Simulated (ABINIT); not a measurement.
## Band-structure run, with input and output: NbRu (part 1 of 4)

System: NbRu (2 atoms in the cell).
Method: Kohn-Sham DFT of a periodic cell, PBEsol, PseudoDojo NC SR PBEsol v0.4.1 standard, no spin polarisation (ABINIT 10.8.3).

The structure derives from an entry of the Crystallography Open Database.

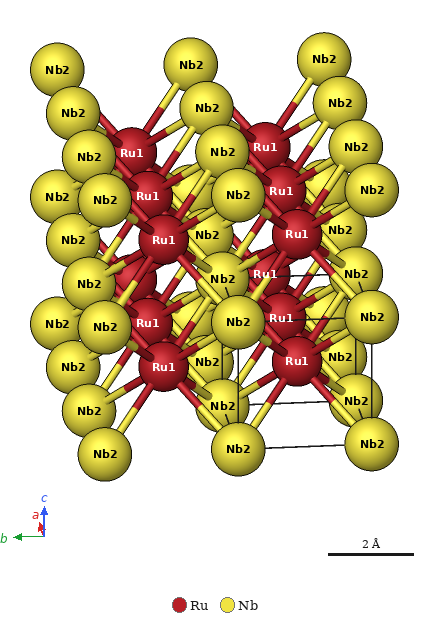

*The structure as given in the input (ball-and-stick view of the cell of the calculation, repeated 3 × 2 × 2, seen at an oblique angle; atoms are numbered from 1 in the order of the input). An atom can appear more than once, as a periodic image.*

Near neighbours in the periodic cell (some may lie outside the picture): Ru has 8 Nb at 2.76 Å; Nb has 8 Ru at 2.76 Å.

## The input
```
# Datasets: ground state, then fixed potential
ndtset 2

# Pseudopotentials
pp_dirpath "./"
pseudos "Ru.upf, Nb.upf"

# Structure
acell 6.0168879808 6.0168879808 6.0168879808
rprim
     1.0000000000     0.0000000000     0.0000000000
     0.0000000000     1.0000000000     0.0000000000
     0.0000000000     0.0000000000     1.0000000000
ntypat 2
znucl 44 41
natom 2
typat 1 2
xcart
     1.5920000000     1.5920000000     1.5920000000
     0.0000000000     0.0000000000     0.0000000000 Angstrom

# Plane-wave basis
ecut 42.0

# Exchange and correlation
ixc -116133

# Bands and occupations
occopt 3
tsmear 0.00183747

# SCF cycle
nstep 100

# Output
iomode 3
prtwf 0
prteig 0
prtebands 0
enunit 1
prtden1 1

# Dataset 1
kptopt1 1
ngkpt1 8 8 8
nshiftk1 1
shiftk1 0.0 0.0 0.0
nband1 19
tolvrs1 1.0e-10

# Dataset 2: bands along G-X-M-G-R-X
iscf2 -2
getden2 1
nband2 25
nbdbuf2 4
tolwfr2 1.0e-11
kptopt2 -5
ndivsm2 6
prteig2 1
prtvol2 -3
kptbounds2
     0.0000000000     0.0000000000     0.0000000000
     0.0000000000     0.5000000000     0.0000000000
     0.5000000000     0.5000000000     0.0000000000
     0.0000000000     0.0000000000     0.0000000000
     0.5000000000     0.5000000000     0.5000000000
     0.0000000000     0.5000000000     0.0000000000
```

Run as:
```bash
abinit run.abi > log 2>&1
```

## The program's output
```
.Version 10.8.3 of ABINIT
 DATASET    1 : space group Pm -3 m (#221); Bravais cP (primitive cubic)
================================================================================
 Values of the parameters that define the memory need for DATASET  1.
     intxc =       0    ionmov =       0      iscf =       7    lmnmax =       6
     lnmax =       6     mgfft =      36  mpssoang =       3    mqgrid =    3001
     natom =       2  nloc_mem =       1    nspden =       1   nspinor =       1
    nsppol =       1      nsym =      48    n1xccc =    2501    ntypat =       2
    occopt =       3   xclevel =       2
       mpw =        2860          nfft =       46656          nkpt =          35
================================================================================
================================================================================

 DATASET    2 : space group Pm -3 m (#221); Bravais cP (primitive cubic)
================================================================================
 Values of the parameters that define the memory need for DATASET  2.
     intxc =       0    ionmov =       0      iscf =      -2    lmnmax =       6
     lnmax =       6     mgfft =      36  mpssoang =       3    mqgrid =    3001
     natom =       2  nloc_mem =       1    nspden =       1   nspinor =       1
    nsppol =       1      nsym =      48    n1xccc =    2501    ntypat =       2
    occopt =       3   xclevel =       2
       mpw =        2858          nfft =       46656          nkpt =          39
================================================================================
================================================================================

--------------------------------------------------------------------------------
------------- Echo of variables that govern the present computation ------------
--------------------------------------------------------------------------------
 -outvars: echo values of preprocessed input variables --------
            acell      6.0168879808E+00  6.0168879808E+00  6.0168879808E+00 Bohr
              amu      1.01070000E+02  9.29063800E+01
             ecut      4.20000000E+01 Hartree
           enunit           1
           getden1          0
           getden2          1
             iscf1          7
             iscf2         -2
              ixc     -116133
           jdtset        1    2
           kptopt1          1
           kptopt2         -5
         kptrlatt        8    0    0      0    8    0      0    0    8
          kptrlen1     4.81351038E+01
          kptrlen2     3.00000000E+01
            natom           2
            nband1         19
            nband2         25
           nbdbuf1          0
           nbdbuf2          4
           ndtset           2
           ndivsm1          0
           ndivsm2          6
            ngfft          36      36      36
             nkpt1         35
             nkpt2         39
            nstep         100
             nsym          48
           ntypat           2
           occopt           3
        prtebands           0
           prteig1          0
           prteig2          1
           prtvol1          0
           prtvol2         -3
            prtwf           0
           shiftk1     0.00000000E+00  0.00000000E+00  0.00000000E+00
           shiftk2     5.00000000E-01  5.00000000E-01  5.00000000E-01
          spgroup         221
           tolvrs1     1.00000000E-10
           tolvrs2     0.00000000E+00
           tolwfr1     0.00000000E+00
           tolwfr2     1.00000000E-11
           tsmear      1.83747000E-03 Hartree
            typat      1  2
           xangst      1.5920000000E+00  1.5920000000E+00  1.5920000000E+00
                       1.0822677485E-09  1.0822677485E-09  1.0822677485E-09
            xcart      3.0084439924E+00  3.0084439924E+00  3.0084439924E+00
                       2.0451896395E-09  2.0451896395E-09  2.0451896395E-09
             xred      5.0000000034E-01  5.0000000034E-01  5.0000000034E-01
                       3.3990821269E-10  3.3990821269E-10  3.3990821269E-10
            znucl       44.00000   41.00000

================================================================================

 chkinp: Checking input parameters for consistency, jdtset=   1.

 chkinp: Checking input parameters for consistency, jdtset=   2.

================================================================================
== DATASET  1 ==================================================================

--- !DatasetInfo
iteration_state: {dtset: 1, }
dimensions: {natom: 2, nkpt: 35, mband: 19, nsppol: 1, nspinor: 1, nspden: 1, mpw: 2860, }
cutoff_energies: {ecut:  42.0, pawecutdg:  -1.0, }
electrons: {nelect:   2.90000000E+01, charge:   0.00000000E+00, occopt:   3.00000000E+00, tsmear:   1.83747000E-03, }
meta: {optdriver: 0, ionmov: 0, optcell: 0, iscf: 7, paral_kgb: 0, }
...

 Real(R)+Recip(G) space primitive vectors, cartesian coordinates (Bohr,Bohr^-1):
 R(1)=  6.0168880  0.0000000  0.0000000  G(1)=  0.1661989  0.0000000  0.0000000
 R(2)=  0.0000000  6.0168880  0.0000000  G(2)=  0.0000000  0.1661989  0.0000000
 R(3)=  0.0000000  0.0000000  6.0168880  G(3)=  0.0000000  0.0000000  0.1661989
 Unit cell volume ucvol=  2.1782904E+02 bohr^3
 Angles (23,13,12)=  9.00000000E+01  9.00000000E+01  9.00000000E+01 degrees

 getcut: wavevector=  0.0000  0.0000  0.0000  ngfft=  36  36  36
         ecut(hartree)=     42.000   => boxcut(ratio)=   2.05088

--- Pseudopotential description ------------------------------------------------
- pspini: atom type   1  psp file is ./Ru.upf
12 -116133 2 -1 1584                          pspcod,pspxc,lmax,lloc,mmax
     nproj     2     2     2

- pspini: atom type   2  psp file is ./Nb.upf
12 -116133 2 -1 1660                          pspcod,pspxc,lmax,lloc,mmax
     nproj     2     2     2

   1.04143137E+03                                ecore*ucvol(ha*bohr**3)
--------------------------------------------------------------------------------

================================================================================

--- !BeginCycle
iteration_state: {dtset: 1, }
solver: {iscf: 7, nstep: 100, nline: 4, wfoptalg: 0, }
tolerances: {tolvrs: 1.00E-10, }
...

     iter   Etot(hartree)      deltaE(h)  residm     vres2
 ETOT  1  -163.15574542043    -1.632E+02 2.176E-01 1.744E+02
 ETOT  2  -163.12023218677     3.551E-02 3.253E-02 7.029E+02
 ETOT  3  -163.14404839484    -2.382E-02 3.887E-03 6.920E+02
 ETOT  4  -163.28429778842    -1.402E-01 4.987E-03 5.999E+00
 ETOT  5  -163.28552200179    -1.224E-03 1.110E-03 1.083E-02
 ETOT  6  -163.28552521137    -3.210E-06 1.124E-03 4.168E-04
 ETOT  7  -163.28552532402    -1.127E-07 6.433E-04 3.140E-06
 ETOT  8  -163.28552532648    -2.461E-09 5.286E-04 9.869E-08
 ETOT  9  -163.28552532670    -2.234E-10 4.994E-04 5.360E-09
 ETOT 10  -163.28552532673    -2.947E-11 3.125E-04 9.389E-10
 ETOT 11  -163.28552532674    -6.196E-12 3.475E-04 3.623E-12

 At SCF step   11       vres2   =  3.62E-12 < tolvrs=  1.00E-10 =>converged.

 Cartesian components of stress tensor (hartree/bohr^3)
  sigma(1 1)=  3.18808330E-04  sigma(3 2)=  0.00000000E+00
  sigma(2 2)=  3.18808330E-04  sigma(3 1)=  0.00000000E+00
  sigma(3 3)=  3.18808330E-04  sigma(2 1)=  0.00000000E+00

--- !ResultsGS
iteration_state: {dtset: 1, }
comment   : Summary of ground state results
lattice_vectors:
- [  6.0168880,   0.0000000,   0.0000000, ]
- [  0.0000000,   6.0168880,   0.0000000, ]
- [  0.0000000,   0.0000000,   6.0168880, ]
lattice_lengths: [   6.01689,    6.01689,    6.01689, ]
lattice_angles: [ 90.000,  90.000,  90.000, ] # degrees, (23, 13, 12)
lattice_volume:   2.1782904E+02
convergence: {deltae: -6.196E-12, res2:  3.623E-12, residm:  3.475E-04, diffor: null, }
etotal    :  -1.63285525E+02
entropy   :   0.00000000E+00
fermie    :   5.90741034E-01
cartesian_stress_tensor: # hartree/bohr^3
- [  3.18808330E-04,   0.00000000E+00,   0.00000000E+00, ]
- [  0.00000000E+00,   3.18808330E-04,   0.00000000E+00, ]
- [  0.00000000E+00,   0.00000000E+00,   3.18808330E-04, ]
pressure_GPa:  -9.3797E+00
xred      :
- [  5.0000E-01,   5.0000E-01,   5.0000E-01, Ru]
- [  3.3991E-10,   3.3991E-10,   3.3991E-10, Nb]
cartesian_forces: # hartree/bohr
- [ -0.00000000E+00,  -0.00000000E+00,  -0.00000000E+00, ]
- [ -0.00000000E+00,  -0.00000000E+00,  -0.00000000E+00, ]
force_length_stats: {min:   0.00000000E+00, max:   0.00000000E+00, mean:   0.00000000E+00, }
...

 Integrated electronic density in atomic spheres:
 ------------------------------------------------
 Atom  Sphere_radius  Integrated_density
    1        2.00000         12.87113679
    2        2.00000          9.33687805
================================================================================

 ----iterations are completed or convergence reached----

 Mean square residual over all n,k,spin=   11.795E-07; max=  34.751E-05
 reduced coordinates (array xred) for    2 atoms
       0.500000000340      0.500000000340      0.500000000340
       0.000000000340      0.000000000340      0.000000000340
 rms dE/dt=  0.0000E+00; max dE/dt=  0.0000E+00; dE/dt below (all hartree)
    1       0.000000000000      0.000000000000      0.000000000000
    2       0.000000000000      0.000000000000      0.000000000000

 cartesian coordinates (angstrom) at end:
    1      1.59200000000000     1.59200000000000     1.59200000000000
    2      0.00000000108227     0.00000000108227     0.00000000108227

 cartesian forces (hartree/bohr) at end:
    1     -0.00000000000000    -0.00000000000000    -0.00000000000000
    2     -0.00000000000000    -0.00000000000000    -0.00000000000000
 frms,max,avg= 0.0000000E+00 0.0000000E+00   0.000E+00  0.000E+00  0.000E+00 h/b

 cartesian forces (eV/Angstrom) at end:
    1     -0.00000000000000    -0.00000000000000    -0.00000000000000
    2     -0.00000000000000    -0.00000000000000    -0.00000000000000
 frms,max,avg= 0.0000000E+00 0.0000000E+00   0.000E+00  0.000E+00  0.000E+00 e/A
 length scales=  6.016887980800  6.016887980800  6.016887980800 bohr
              =  3.183999997835  3.183999997835  3.183999997835 angstroms
 Fermi (or HOMO) energy (eV) =  16.07488   Average Vxc (eV)= -13.64096
 Eigenvalues (   eV  ) for nkpt=  35  k points:
 kpt#   1, nband= 19, wtk=  0.00195, kpt=  0.0000  0.0000  0.0000 (reduced coord)
 -56.93672  -39.42642  -26.92970  -26.92970  -26.92970  -15.33304  -15.33304  -15.33304
   8.49654   10.42608   10.42608   13.81700   13.81700   13.81700   16.89376   16.89376
  19.45050   19.45050   19.45050
 prteigrs : prtvol=0 or 1, do not print more k-points.

--- !EnergyTerms
iteration_state     : {dtset: 1, }
comment             : Components of total free energy in Hartree
kinetic             :  5.05970880940607E+01
hartree             :  2.37293862521770E+01
xc                  : -2.99284800198768E+01
Ewald energy        : -1.27927991781080E+02
psp_core            :  4.78095745043600E+00
local_psp           : -9.99653139457227E+01
non_local_psp       :  1.54299950036556E+01
internal            : -1.63284358946351E+02
'-kT*entropy'       : -1.16638038880065E-03
total_energy        : -1.63285525326740E+02
total_energy_eV     : -4.44322549804382E+03
band_energy         : -1.03091814082288E+01
...

 Cartesian components of stress tensor (hartree/bohr^3)
  sigma(1 1)=  3.18808330E-04  sigma(3 2)=  0.00000000E+00
  sigma(2 2)=  3.18808330E-04  sigma(3 1)=  0.00000000E+00
  sigma(3 3)=  3.18808330E-04  sigma(2 1)=  0.00000000E+00

-Cartesian components of stress tensor (GPa)         [Pressure= -9.3797E+00 GPa]
- sigma(1 1)=  9.37966490E+00  sigma(3 2)=  0.00000000E+00
- sigma(2 2)=  9.37966490E+00  sigma(3 1)=  0.00000000E+00
- sigma(3 3)=  9.37966490E+00  sigma(2 1)=  0.00000000E+00

================================================================================
== DATASET  2 ==================================================================

--- !DatasetInfo
iteration_state: {dtset: 2, }
dimensions: {natom: 2, nkpt: 39, mband: 25, nsppol: 1, nspinor: 1, nspden: 1, mpw: 2858, }
cutoff_energies: {ecut:  42.0, pawecutdg:  -1.0, }
electrons: {nelect:   2.90000000E+01, charge:   0.00000000E+00, occopt:   3.00000000E+00, tsmear:   1.83747000E-03, }
meta: {optdriver: 0, ionmov: 0, optcell: 0, iscf: -2, paral_kgb: 0, }
...

 mkfilename : getden/=0, take file _DEN from output of DATASET   1.

 Real(R)+Recip(G) space primitive vectors, cartesian coordinates (Bohr,Bohr^-1):
 R(1)=  6.0168880  0.0000000  0.0000000  G(1)=  0.1661989  0.0000000  0.0000000
 R(2)=  0.0000000  6.0168880  0.0000000  G(2)=  0.0000000  0.1661989  0.0000000
 R(3)=  0.0000000  0.0000000  6.0168880  G(3)=  0.0000000  0.0000000  0.1661989
 Unit cell volume ucvol=  2.1782904E+02 bohr^3
 Angles (23,13,12)=  9.00000000E+01  9.00000000E+01  9.00000000E+01 degrees

 getcut: wavevector=  0.0000  0.0000  0.0000  ngfft=  36  36  36
         ecut(hartree)=     42.000   => boxcut(ratio)=   2.05088
--------------------------------------------------------------------------------

================================================================================
 Non-SCF case, kpt    1 (  0.00000  0.00000  0.00000), residuals and eigenvalues=
  4.90E-12  4.14E-12  4.16E-12  2.64E-12  4.21E-12  6.87E-12  5.94E-12  6.06E-12
  5.72E-13  1.96E-12  3.54E-12  7.58E-12  8.56E-12  7.19E-12  4.53E-12  8.57E-12
  6.36E-12  5.94E-12  5.41E-12  3.75E-12  6.76E-12  4.24E-12  2.55E-10  9.14E-10
  3.60E-08
 -2.0924E+00 -1.4489E+00 -9.8965E-01 -9.8965E-01 -9.8965E-01 -5.6348E-01
 -5.6348E-01 -5.6348E-01  3.1224E-01  3.8315E-01  3.8315E-01  5.0777E-01
  5.0777E-01  5.0777E-01  6.2083E-01  6.2083E-01  7.1479E-01  7.1479E-01
  7.1479E-01  8.9530E-01  8.9530E-01  8.9530E-01  1.1371E+00  1.1371E+00
  1.1371E+00
 Non-SCF case, kpt    2 (  0.00000  0.08333  0.00000), residuals and eigenvalues=
  6.22E-12  8.59E-12  2.29E-12  4.65E-12  6.94E-12  7.94E-12  2.78E-12  1.88E-12
  9.84E-12  4.94E-12  9.50E-12  4.83E-12  4.91E-12  4.44E-12  5.33E-12  6.31E-12
  3.32E-12  2.42E-12  6.36E-12  8.56E-12  4.19E-12  3.57E-12  1.56E-08  2.94E-09
  4.54E-08
 -2.0924E+00 -1.4488E+00 -9.8986E-01 -9.8961E-01 -9.8961E-01 -5.6447E-01
 -5.6346E-01 -5.6346E-01  3.1765E-01  3.8585E-01  3.8749E-01  5.0738E-01
  5.0738E-01  5.0959E-01  6.1484E-01  6.2304E-01  7.0028E-01  7.0028E-01
  7.1119E-01  8.7883E-01  9.1567E-01  9.1567E-01  1.1383E+00  1.1459E+00
  1.1459E+00
 Non-SCF case, kpt    3 (  0.00000  0.16667  0.00000), residuals and eigenvalues=
  6.75E-12  5.05E-12  5.86E-12  7.11E-12  2.54E-12  8.25E-12  2.55E-12  1.50E-12
  5.07E-12  9.11E-13  1.16E-12  3.65E-12  2.54E-12  6.20E-12  3.47E-12  5.73E-12
  3.80E-12  9.00E-12  6.37E-12  2.74E-12  3.41E-12  9.14E-12  1.01E-07  3.86E-08
  7.86E-07
 -2.0923E+00 -1.4487E+00 -9.9044E-01 -9.8952E-01 -9.8952E-01 -5.6715E-01
 -5.6342E-01 -5.6342E-01  3.3327E-01  3.9386E-01  3.9956E-01  5.0661E-01
  5.0661E-01  5.1487E-01  5.9813E-01  6.2901E-01  6.6926E-01  6.6926E-01
  7.0112E-01  8.3959E-01  9.6412E-01  9.6412E-01  1.1414E+00  1.1714E+00
  1.1714E+00
 Non-SCF case, kpt    4 (  0.00000  0.25000  0.00000), residuals and eigenvalues=
  3.36E-12  8.94E-12  1.86E-12  2.22E-12  2.91E-12  6.03E-12  3.28E-12  5.77E-12
  2.39E-12  1.98E-12  2.32E-12  2.61E-12  2.07E-12  3.07E-12  9.20E-12  8.84E-12
  3.55E-12  1.95E-12  5.46E-12  2.52E-12  9.94E-12  3.83E-12  2.53E-07  4.56E-05
  2.04E-08
 -2.0923E+00 -1.4484E+00 -9.9122E-01 -9.8938E-01 -9.8938E-01 -5.7077E-01
 -5.6336E-01 -5.6336E-01  3.5725E-01  4.0685E-01  4.1645E-01  5.0639E-01
  5.0639E-01  5.2296E-01  5.7392E-01  6.3619E-01  6.3640E-01  6.3640E-01
  6.8670E-01  7.9492E-01  1.0256E+00  1.0256E+00  1.1456E+00  1.2029E+00
  1.2097E+00
 Non-SCF case, kpt    5 (  0.00000  0.33333  0.00000), residuals and eigenvalues=
  2.12E-12  5.03E-12  1.54E-12  6.71E-12  1.46E-12  1.77E-12  3.14E-12  4.06E-12
  1.79E-12  3.07E-12  2.94E-12  5.85E-12  3.08E-12  5.94E-12  2.19E-12  5.90E-12
  1.77E-12  3.45E-12  1.71E-12  2.95E-12  6.08E-12  5.73E-12  2.33E-09  2.01E-09
```

Run time: the PBEsol band structure behind this (2 atoms in its input) took 88 s of wall time on one thread of Arm Neoverse V2. The host was shared with other jobs.
